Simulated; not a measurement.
# Group exchange: C2H5NO + CH6N2 → CH4N2O + C2H7N

Species: C2H5NO (acetamide) `CC(N)=O`, singlet; CH6N2 (methylhydrazine) `CNN`, singlet; CH4N2O (urea) `NC(N)=O`, singlet; C2H7N (dimethylamine) `CNC`, singlet. The partners trade CH3 for NH2: C–CH3 and N–NH2 bonds give way to C–NH2 and N–CH3.

Shapes, held fixed at every level: PBE0-D4/def2-TZVP. Flexible molecules stand in one conformer, not always the lowest. Programs: an electronic-structure code. The zero-point and thermal change to 298 K, harmonic and unscaled (PBE0-D4/def2-TZVP), is +1.3 kJ/mol.

**What was measured.** Tabulated heats of formation (Active Thermochemical Tables, CRC Handbook of Chemistry and Physics): C2H5NO -238.3 (CRC); CH6N2 +94.7 (CRC); CH4N2O -245.8 (CRC); C2H7N -15.9 (ATcT) kJ/mol, which give ΔH(298 K) = -118.1 kJ/mol.

```csv
level,kind,ΔH (kJ/mol),computed − measured
B3LYP-D4/def2-TZVPP,global hybrid,-112.5,+5.6
wB97M-V/def2-TZVPP,range-separated hybrid,-112.8,+5.3
B2PLYP/def2-TZVPP,double hybrid,-114.6,+3.5
MP2/def2-TZVPP,perturbation theory,-119.6,-1.5
CCSD(T)/def2-SVP,coupled cluster or CI,-117.9,+0.2
CCSD(T)/def2-TZVPP,coupled cluster or CI,-114.1,+3.9
CCSD(T)/CBS estimate,coupled cluster or CI,-112.6,+5.5
```

Nearest: CCSD(T)/def2-SVP (+0.2); farthest: B3LYP-D4/def2-TZVPP (+5.6). 7 of 7 levels lie within 10 kJ/mol. The tabulated value of CH4N2O is in doubt (older tables, estimates, or at odds with other calculations) and kept here. The CBS estimate extrapolates MP2 from def2-TZVPP and def2-QZVPP and adds CCSD(T) − MP2 in the triple-zeta set, cores frozen.

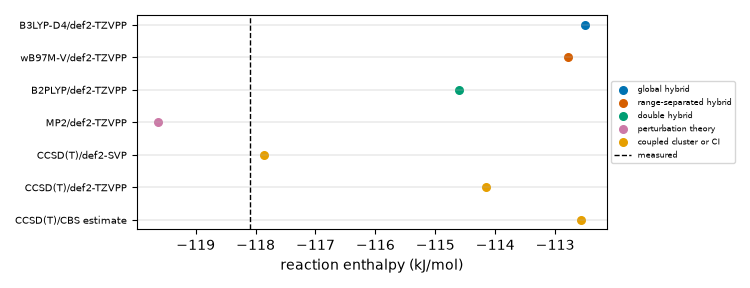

The values of the table, level by level.

Run times: 19 of the runs behind this (inputs of 8 to 10 atoms) needed 1.4 to 67 s of wall time each (median 4.7 s), on 2 to 4 threads of Arm Neoverse V1 (where recorded). For example: CCSD(T)/def2-SVP single point (3 runs), 1.4 to 1.5 s each; PBE0-D4/def2-TZVP vibrational analysis (4 runs), 42 to 67 s each. The times give a sense of scale, and aren't a controlled comparison. Some hosts were shared, so the times are rough. The program was a development build.
